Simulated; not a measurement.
# LiMg: crystal structure

LiMg in the cubic space group Pm3̄m, with a = 3.415 Å. The picture shows the structure after relaxing cell and atoms with PBEsol.

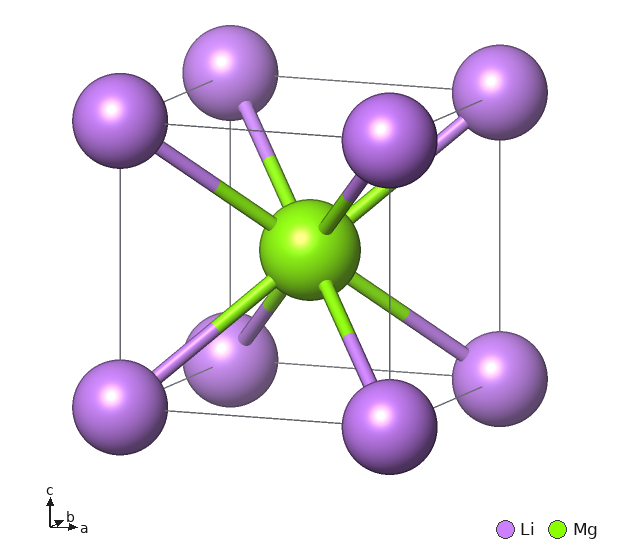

Thin lines mark the conventional cell.

Around each Li lie eight Mg, at the corners of a regular cube, 2.96 Å away. Each Mg has eight Li neighbours, 2.96 Å away, at the corners of a regular cube.

With 1 formula unit in a cell of 39.8 Å³ the density is 1.30 g/cm³. The run says nothing on whether this crystal structure is the stable one.

The run (cell relaxation, PBEsol, LiMg, 2 atoms, k-mesh 12×12×12, cutoff 420 eV) took 1.3 s on 4 threads of Arm Neoverse V2, shared host.
